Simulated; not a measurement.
# CdCl₂: electron bands by LDA and PBEsol

CdCl₂, tetragonal, space group P4̄m2 (No. 115), with a = 3.986 Å and c = 5.658 Å. The same cell and path were run with LDA and PBEsol. Each set has its zero at its own valence-band top.

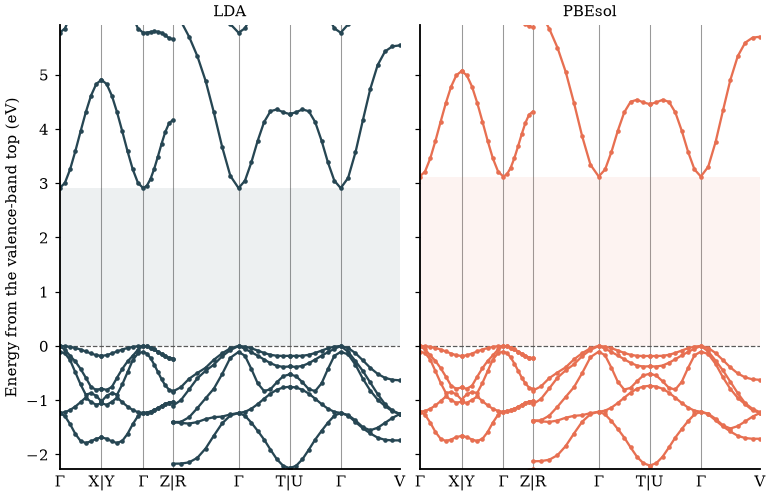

| functional | gap on the path (eV) | smallest vertical gap (eV) | valence top | conduction bottom |
| --- | --- | --- | --- | --- |
| LDA | 2.91 | 2.91 | Γ | Γ |
| PBEsol | 3.12 | 3.12 | Γ | Γ |

PBEsol gives the widest gap on this path, 3.12 eV, and LDA the narrowest, 2.91 eV: 0.21 eV apart. Both band edges stay at the same points. The run leaves out spin–orbit coupling, which splits some of these bands by up to a few tenths of an eV. This is not the usual form of CdCl₂, which has the space group R3̄m.

Unless a measurement is named, the values are calculated.

What the underlying runs cost (CdCl2, 3 atoms, k-mesh 6×6×6, cutoff 420 eV), all on 2 threads of Intel Xeon Platinum 8259CL at 2.50GHz (Skylake/Cascade Lake), shared host:

| run | level | dense mesh | wall time |
| --- | --- | --- | --- |
| cell relaxation | PBEsol | – | 40 s |
| SCF, dense-mesh levels and bands, from a saved state | PBEsol | 10×10×6 | 26 s |
| SCF | LDA | – | 8.8 s |
| SCF, dense-mesh levels and bands, from a saved state | LDA | 10×10×6 | 26 s |
